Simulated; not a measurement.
## Molecular dynamics, with input and output: C3FGeN3

The run: molecular dynamics of C3FGeN3, SMILES N#[C][Ge]([F])([C]#N)[C]#N. Method and program: RKS r2SCAN/6-31G*.

The geometry comes from this level: PBE0-D4/def2-TZVP. Figures and captions count atoms from 1; the log counts them from 0 in places.

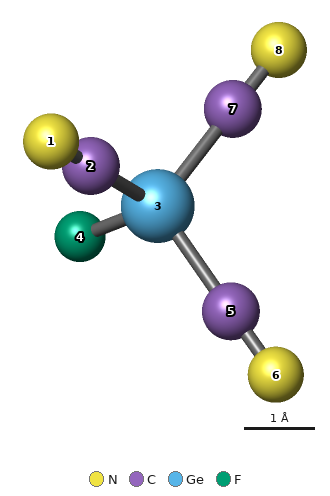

Figure 1. The structure as given in the input (ball-and-stick view, seen at a tilt; atoms are numbered from 1 in the order of the input). Sticks mark near contacts.

Input file:
```yaml
crystal:
  periodic: [false, false, false]
  atoms:
    - {symbol: N, position_ang: [2.550112, 0.182976, 1.478775]}
    - {symbol: C, position_ang: [1.640256, 0.127359, 0.777561]}
    - {symbol: Ge, position_ang: [0.127454, 0.032800, -0.360035]}
    - {symbol: F, position_ang: [0.656267, 0.214940, -1.970839]}
    - {symbol: C, position_ang: [-1.088538, 1.433295, 0.029366]}
    - {symbol: N, position_ang: [-1.827967, 2.278217, 0.278337]}
    - {symbol: C, position_ang: [-0.723342, -1.653055, -0.199737]}
    - {symbol: N, position_ang: [-1.242043, -2.673532, -0.089228]}
basis:
  gaussian: {orbitals: "6-31G*"}
hamiltonian: {xc: {name: r2SCAN}}
md: {timestep: 0.5 fs, n_steps: 20, ensemble: nve, temperature: 1000, initial_velocities: maxwell_boltzmann, seed: 746}
```

Hardware: 4 threads of Arm Neoverse V1, 23 GiB of memory available, shared host.

Launch command:
```bash
dft run in.yaml --threads 4 --pin off --events-out ev --progress --plain --max-ram 11315MiB
```

Output:
```
Functional definition: r2SCAN
  name "r2SCAN"
  cite "Furness, Kaplan, Ning, Perdew & Sun, J. Phys. Chem. Lett. 11, 8208 (2020) doi:10.1021/acs.jpclett.0c02405"
  cite "Furness, Kaplan, Ning, Perdew & Sun, J. Phys. Chem. Lett. 11, 9248 (2020) doi:10.1021/acs.jpclett.0c03077"
  parent r2scan
  parameter k0 = 0.174
  parameter k1 = 0.065
  parameter a1 = 4.9479
  exchange = r2scan_x(k0 = k0, k1 = k1, a1 = a1)
  correlation = r2scan_c
1488 factors; their error is unknown
mean field evaluation 1: about -66789.7309 eV, gradient 7.5e1 eV
mean field evaluation 2: about -66718.2185 eV, gradient 1.9e2 eV
mean field evaluation 4: about -66800.7701 eV, gradient 1.6e1 eV
mean field evaluation 8: about -66801.1896 eV, gradient 1.0e-1 eV
mean field evaluation 16: about -66801.1418 eV, gradient 1.3e-3 eV
mean field -66801.14179826 eV, -2454.8966816460 hartree, gradient 8.7e-6 eV, S^2 0.000000; 0 other end points of the search recorded, 0 dependent functions left out
the calculation of the forces begins
reference -66801.14180871 eV, -2454.8966820300 hartree; 40, 40 occupied and 100, 100 virtual orbitals, 1488 factors
md step     0: t =     0.00 fs  T =  1000.0 K  F+E_penalty+E_count = -66801.14179826 eV  E_kin = 0.775560 eV  conserved = -66800.36623827 eV  (32 SCF iters)
these checks for a lower state are left out or cut short: starts, cluster_reference, orbital_swaps, neighbouring_geometries, increment
1488 factors; their error is unknown
mean field -66801.11750619 eV, -2454.8957889289 hartree, gradient 1.3e-5 eV, S^2 0.000000; 0 other end points of the search recorded, 0 dependent functions left out
[... from here on the field's lines of each further geometry are left out, up to the last ...]
md step     1: t =     0.50 fs  T =   969.0 K  F+E_penalty+E_count = -66801.11750619 eV  E_kin = 0.751541 eV  conserved = -66800.36596487 eV  (35 SCF iters)
md step     2: t =     1.00 fs  T =   930.8 K  F+E_penalty+E_count = -66801.08749626 eV  E_kin = 0.721917 eV  conserved = -66800.36557918 eV  (34 SCF iters)
md step     3: t =     1.50 fs  T =   893.3 K  F+E_penalty+E_count = -66801.05798240 eV  E_kin = 0.692815 eV  conserved = -66800.36516769 eV  (35 SCF iters)
md step     4: t =     2.00 fs  T =   864.7 K  F+E_penalty+E_count = -66801.03549008 eV  E_kin = 0.670645 eV  conserved = -66800.36484471 eV  (35 SCF iters)
md step     5: t =     2.50 fs  T =   851.5 K  F+E_penalty+E_count = -66801.02509460 eV  E_kin = 0.660380 eV  conserved = -66800.36471416 eV  (35 SCF iters)
md step     6: t =     3.00 fs  T =   856.2 K  F+E_penalty+E_count = -66801.02884638 eV  E_kin = 0.664021 eV  conserved = -66800.36482530 eV  (35 SCF iters)
md step     7: t =     3.50 fs  T =   876.6 K  F+E_penalty+E_count = -66801.04503257 eV  E_kin = 0.679884 eV  conserved = -66800.36514883 eV  (35 SCF iters)
md step     8: t =     4.00 fs  T =   906.5 K  F+E_penalty+E_count = -66801.06862446 eV  E_kin = 0.703037 eV  conserved = -66800.36558777 eV  (36 SCF iters)
md step     9: t =     4.50 fs  T =   937.0 K  F+E_penalty+E_count = -66801.09275183 eV  E_kin = 0.726736 eV  conserved = -66800.36601623 eV  (36 SCF iters)
md step    10: t =     5.00 fs  T =   959.7 K  F+E_penalty+E_count = -66801.11063040 eV  E_kin = 0.744306 eV  conserved = -66800.36632467 eV  (35 SCF iters)
md step    11: t =     5.50 fs  T =   968.1 K  F+E_penalty+E_count = -66801.11726167 eV  E_kin = 0.750810 eV  conserved = -66800.36645159 eV  (36 SCF iters)
md step    12: t =     6.00 fs  T =   959.3 K  F+E_penalty+E_count = -66801.11041822 eV  E_kin = 0.744026 eV  conserved = -66800.36639232 eV  (34 SCF iters)
md step    13: t =     6.50 fs  T =   934.3 K  F+E_penalty+E_count = -66801.09077185 eV  E_kin = 0.724587 eV  conserved = -66800.36618504 eV  (35 SCF iters)
md step    14: t =     7.00 fs  T =   896.7 K  F+E_penalty+E_count = -66801.06134585 eV  E_kin = 0.695456 eV  conserved = -66800.36589006 eV  (35 SCF iters)
md step    15: t =     7.50 fs  T =   852.3 K  F+E_penalty+E_count = -66801.02660082 eV  E_kin = 0.661029 eV  conserved = -66800.36557200 eV  (34 SCF iters)
md step    16: t =     8.00 fs  T =   807.4 K  F+E_penalty+E_count = -66800.99144340 eV  E_kin = 0.626161 eV  conserved = -66800.36528257 eV  (36 SCF iters)
md step    17: t =     8.50 fs  T =   767.6 K  F+E_penalty+E_count = -66800.96038602 eV  E_kin = 0.595327 eV  conserved = -66800.36505910 eV  (36 SCF iters)
md step    18: t =     9.00 fs  T =   737.6 K  F+E_penalty+E_count = -66800.93694073 eV  E_kin = 0.572019 eV  conserved = -66800.36492216 eV  (35 SCF iters)
md step    19: t =     9.50 fs  T =   720.0 K  F+E_penalty+E_count = -66800.92327062 eV  E_kin = 0.558392 eV  conserved = -66800.36487825 eV  (36 SCF iters)
the calculation of the forces begins
reference -66800.92007592 eV, -2454.8885335002 hartree; 40, 40 occupied and 100, 100 virtual orbitals, 1488 factors
1488 factors; their error is unknown
mean field evaluation 192: about -66800.9254 eV, gradient 4.7e0 eV
mean field -66800.92006552 eV, -2454.8885331179 hartree, gradient 2.2e-5 eV, S^2 0.000000; 1 other end points of the search recorded, 0 dependent functions left out
the calculation of the forces begins
reference -66800.92007592 eV, -2454.8885335002 hartree; 40, 40 occupied and 100, 100 virtual orbitals, 1488 factors
md step    20: t =    10.00 fs  T =   715.8 K  F+E_penalty+E_count = -66800.92006552 eV  E_kin = 0.555141 eV  conserved = -66800.36492428 eV  (32 SCF iters)
```

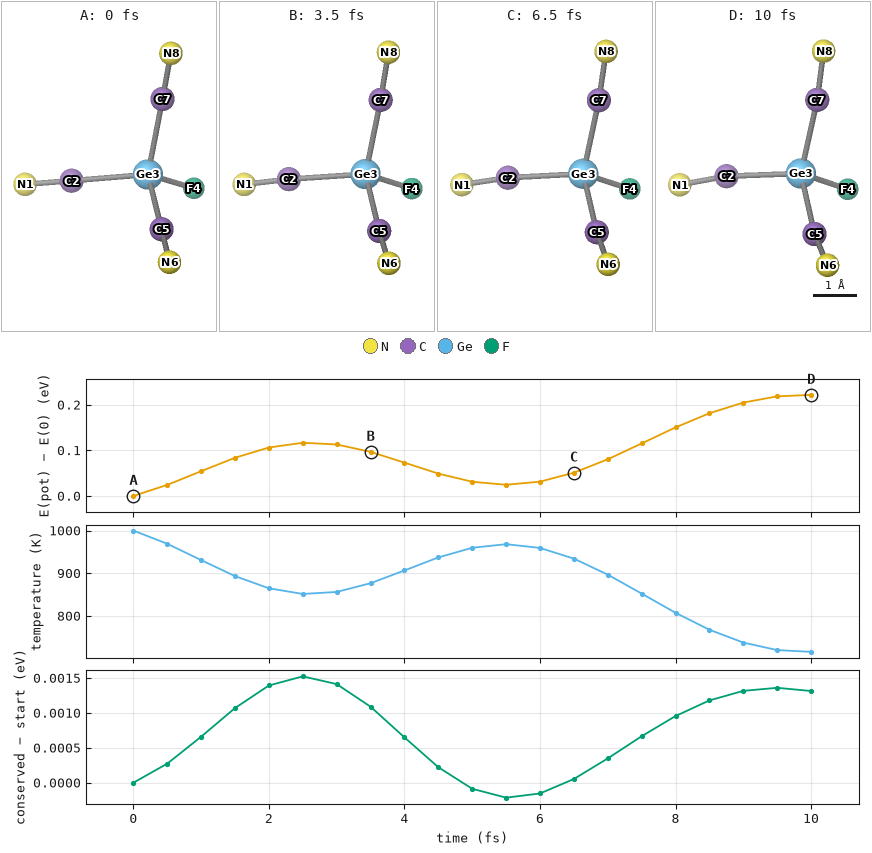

Figure 2. Frames of the molecular dynamics (ball-and-stick, seen at a tilt) above the curves, on which the letters mark them. The trajectory kept here has 21 frames over 10 fs. The temperature starts at 1000 K, ranges from 716 to 1000 K and averages 847 K over the second half. The potential energy ends 0.222 eV above its first value. The conserved quantity stays within 0.0017 eV. After an unweighted best fit of the last frame on the first, the root-mean-square displacement is 0.10 Å.

```
Total energy: -66800.92007592 eV, -2454.8885335002 hartree
Atom 0 at     2.610298     0.184387     1.416262 Å, force    -4.344320    -0.767248    -2.545998 eV/Å
Atom 1 at     1.581973     0.028309     0.786473 Å, force     5.309267     0.882549     3.196392 eV/Å
Atom 2 at     0.108599     0.016539    -0.323433 Å, force    -0.698805     1.276306    -1.138473 eV/Å
Atom 3 at     0.634081     0.242668    -1.957843 Å, force    -0.072643    -0.178479     0.425995 eV/Å
Atom 4 at    -1.022449     1.543075     0.015508 Å, force    -1.226118     0.449974     0.257321 eV/Å
Atom 5 at    -1.865269     2.353303     0.189527 Å, force     1.381489    -1.090186    -0.234860 eV/Å
Atom 6 at    -0.756970    -1.627968    -0.203291 Å, force    -0.138689    -0.423119     0.008623 eV/Å
Atom 7 at    -1.114924    -2.734031    -0.138035 Å, force    -0.210181    -0.149797     0.031000 eV/Å
Dipole moment:     0.040217    -0.049542    -0.041240 e Å
```

Trajectory as extended XYZ (Å, eV, eV/Å), 12 of the 21 frames kept, from step=0 to step=20:
```
8
Properties=species:S:1:pos:R:3:forces:R:3 step=0 time_fs=0.0 energy=-66801.14180 temperature=1000.0
N     2.5501    0.1830    1.4788    1.5990   0.0983   1.2248
C     1.6403    0.1274    0.7776   -1.6248  -0.1030  -1.2025
Ge    0.1275    0.0328   -0.3600   -0.0605  -0.0209   0.1843
F     0.6563    0.2149   -1.9708    0.0879   0.0303  -0.2677
C    -1.0885    1.4333    0.0294    1.2966  -1.5010  -0.4018
N    -1.8280    2.2782    0.2783   -1.2956   1.4834   0.4312
C    -0.7233   -1.6531   -0.1997    0.9056   1.8029  -0.1565
N    -1.2420   -2.6735   -0.0892   -0.9082  -1.7901   0.1882
8
Properties=species:S:1:pos:R:3:forces:R:3 step=2 time_fs=1.0 energy=-66801.08750 temperature=930.8
N     2.5473    0.1825    1.4659    3.6430   0.2466   2.7517
C     1.6445    0.1180    0.7861   -3.7886  -0.2463  -2.8342
Ge    0.1255    0.0308   -0.3563    0.0834   0.2013   0.1931
F     0.6540    0.2178   -1.9696    0.0717   0.0093  -0.1760
C    -1.0826    1.4462    0.0282    1.3723  -1.6285  -0.4057
N    -1.8313    2.2848    0.2692   -1.3236   1.5168   0.4284
C    -0.7257   -1.6477   -0.2004    0.5994   1.2104  -0.0895
N    -1.2295   -2.6807   -0.0941   -0.6576  -1.3096   0.1321
8
Properties=species:S:1:pos:R:3:forces:R:3 step=4 time_fs=2.0 energy=-66801.03549 temperature=864.7
N     2.5470    0.1823    1.4549    5.0325   0.3832   3.7255
C     1.6458    0.1084    0.7924   -5.2321  -0.3726  -3.8645
Ge    0.1236    0.0288   -0.3525    0.2019   0.4177   0.1500
F     0.6517    0.2207   -1.9685    0.0556  -0.0120  -0.0878
C    -1.0756    1.4577    0.0267    1.1383  -1.4142  -0.3149
N    -1.8355    2.2925    0.2603   -1.0672   1.2359   0.3375
C    -0.7275   -1.6414   -0.2011    0.1728   0.3263  -0.0012
N    -1.2174   -2.6887   -0.0988   -0.3018  -0.5643   0.0554
8
Properties=species:S:1:pos:R:3:forces:R:3 step=5 time_fs=2.5 energy=-66801.02510 temperature=851.5
N     2.5481    0.1823    1.4503    5.3033   0.4253   3.8861
C     1.6449    0.1035    0.7944   -5.4986  -0.4076  -4.0302
Ge    0.1226    0.0278   -0.3506    0.2419   0.5206   0.1056
F     0.6506    0.2221   -1.9679    0.0476  -0.0228  -0.0458
C    -1.0717    1.4631    0.0258    0.9197  -1.2001  -0.2423
N    -1.8379    2.2966    0.2560   -0.8457   0.9976   0.2669
C    -0.7284   -1.6381   -0.2014   -0.0545  -0.1671   0.0440
N    -1.2114   -2.6929   -0.1012   -0.1136  -0.1459   0.0157
8
Properties=species:S:1:pos:R:3:forces:R:3 step=7 time_fs=3.5 energy=-66801.04503 temperature=876.6
N     2.5530    0.1824    1.4431    4.8501   0.4209   3.4889
C     1.6398    0.0935    0.7960   -4.9698  -0.3862  -3.5925
Ge    0.1207    0.0259   -0.3468    0.2695   0.7101  -0.0295
F     0.6484    0.2250   -1.9668    0.0313  -0.0443   0.0333
C    -1.0635    1.4731    0.0240    0.3431  -0.6354  -0.0672
N    -1.8431    2.3054    0.2474   -0.2755   0.3981   0.0983
C    -0.7302   -1.6318   -0.2021   -0.4801  -1.1356   0.1245
N    -1.1995   -2.7013   -0.1059    0.2314   0.6724  -0.0558
8
Properties=species:S:1:pos:R:3:forces:R:3 step=9 time_fs=4.5 energy=-66801.09275 temperature=937.0
N     2.5612    0.1828    1.4383    3.2730   0.2870   2.3311
C     1.6308    0.0831    0.7948   -3.2342  -0.2334  -2.3308
Ge    0.1189    0.0241   -0.3430    0.2177   0.8723  -0.2186
F     0.6462    0.2279   -1.9657    0.0148  -0.0658   0.1055
C    -1.0550    1.4826    0.0221   -0.3117  -0.0090   0.1128
N    -1.8485    2.3145    0.2389    0.3644  -0.2538  -0.0742
C    -0.7324   -1.6263   -0.2027   -0.8092  -1.9403   0.1807
N    -1.1874   -2.7092   -0.1106    0.4853   1.3431  -0.1065
8
Properties=species:S:1:pos:R:3:forces:R:3 step=11 time_fs=5.5 energy=-66801.11726 temperature=968.1
N     2.5717    0.1835    1.4351    1.1316   0.0574   0.8440
C     1.6192    0.0726    0.7917   -0.8738   0.0149  -0.6924
Ge    0.1170    0.0224   -0.3392    0.0891   1.0029  -0.4430
F     0.6440    0.2307   -1.9646   -0.0020  -0.0872   0.1716
C    -1.0468    1.4922    0.0203   -0.9197   0.5466   0.2632
N    -1.8536    2.3233    0.2304    0.9585  -0.8373  -0.2187
C    -0.7352   -1.6224   -0.2031   -0.9979  -2.4574   0.2056
N    -1.1750   -2.7163   -0.1154    0.6141   1.7601  -0.1304
8
Properties=species:S:1:pos:R:3:forces:R:3 step=13 time_fs=6.5 energy=-66801.09077 temperature=934.3
N     2.5829    0.1841    1.4325   -0.9815  -0.2052  -0.5589
C     1.6069    0.0621    0.7881    1.4830   0.2934   0.8830
Ge    0.1152    0.0208   -0.3355   -0.0970   1.1020  -0.6756
F     0.6419    0.2335   -1.9633   -0.0190  -0.1084   0.2329
C    -1.0392    1.5021    0.0187   -1.3823   0.9337   0.3622
N    -1.8581    2.3316    0.2217    1.4173  -1.2651  -0.3153
C    -0.7388   -1.6204   -0.2034   -1.0291  -2.6142   0.1987
N    -1.1622   -2.7221   -0.1203    0.6085   1.8637  -0.1269
8
Properties=species:S:1:pos:R:3:forces:R:3 step=15 time_fs=7.5 energy=-66801.02660 temperature=852.3
N     2.5934    0.1847    1.4295   -2.6809  -0.4466  -1.6347
C     1.5958    0.0518    0.7852    3.4080   0.5468   2.1200
Ge    0.1134    0.0194   -0.3319   -0.3086   1.1730  -0.8854
F     0.6397    0.2362   -1.9620   -0.0357  -0.1292   0.2908
C    -1.0328    1.5128    0.0174   -1.6359   1.0956   0.4010
N    -1.8616    2.3391    0.2128    1.6831  -1.4878  -0.3562
C    -0.7432   -1.6205   -0.2035   -0.9073  -2.3864   0.1638
N    -1.1490   -2.7266   -0.1253    0.4774   1.6346  -0.0992
8
Properties=species:S:1:pos:R:3:forces:R:3 step=16 time_fs=8.0 energy=-66800.99144 temperature=807.4
N     2.5981    0.1848    1.4276   -3.3188  -0.5479  -2.0203
C     1.5912    0.0468    0.7843    4.1385   0.6524   2.5719
Ge    0.1125    0.0187   -0.3302   -0.4117   1.2000  -0.9724
F     0.6386    0.2375   -1.9612   -0.0438  -0.1394   0.3189
C    -1.0301    1.5184    0.0169   -1.6735   1.0843   0.3977
N    -1.8629    2.3424    0.2083    1.7339  -1.5156  -0.3557
C    -0.7457   -1.6213   -0.2035   -0.7960  -2.1337   0.1380
N    -1.1423   -2.7285   -0.1279    0.3715   1.3998  -0.0781
8
Properties=species:S:1:pos:R:3:forces:R:3 step=18 time_fs=9.0 energy=-66800.93694 temperature=737.6
N     2.6056    0.1848    1.4228   -4.1380  -0.6981  -2.4813
C     1.5846    0.0372    0.7841    5.0808   0.8090   3.1199
Ge    0.1106    0.0176   -0.3267   -0.5883   1.2423  -1.0955
F     0.6363    0.2401   -1.9596   -0.0592  -0.1594   0.3736
C    -1.0257    1.5304    0.0161   -1.5653   0.8783   0.3500
N    -1.8646    2.3483    0.1990    1.6656  -1.4048  -0.3164
C    -0.7511   -1.6241   -0.2034   -0.4963  -1.3895   0.0758
N    -1.1286   -2.7315   -0.1329    0.1008   0.7222  -0.0261
8
Properties=species:S:1:pos:R:3:forces:R:3 step=20 time_fs=10.0 energy=-66800.92007 temperature=715.8
N     2.6103    0.1844    1.4163   -4.3443  -0.7672  -2.5460
C     1.5820    0.0283    0.7865    5.3093   0.8825   3.1964
Ge    0.1086    0.0165   -0.3234   -0.6988   1.2763  -1.1385
F     0.6341    0.2427   -1.9578   -0.0726  -0.1785   0.4260
C    -1.0224    1.5431    0.0155   -1.2261   0.4500   0.2573
N    -1.8653    2.3533    0.1895    1.3815  -1.0902  -0.2349
C    -0.7570   -1.6280   -0.2033   -0.1387  -0.4231   0.0086
N    -1.1149   -2.7340   -0.1380   -0.2102  -0.1498   0.0310
```

Results in brief:

| quantity | value |
| --- | --- |
| outcome | finished |
| mean temperature over the second half | 847 K |
| trajectory | 20 steps, 10 fs |
| ensemble | nve |
| temperature in the input | 1000 K |
| time step | 0.5 fs |
| potential energy (last step) | −66800.9201 eV |
| SCF solution under orbital rotations (last step) | stable |
| largest force (length of the vector) (last step) | 6.260 eV/Å |
| dipole moment (last step) | 0.36 D |
| wall time | 83 s (CPU time 5.3 min) |
| peak memory | 0.51 GiB |

So short a trajectory is not equilibrated.
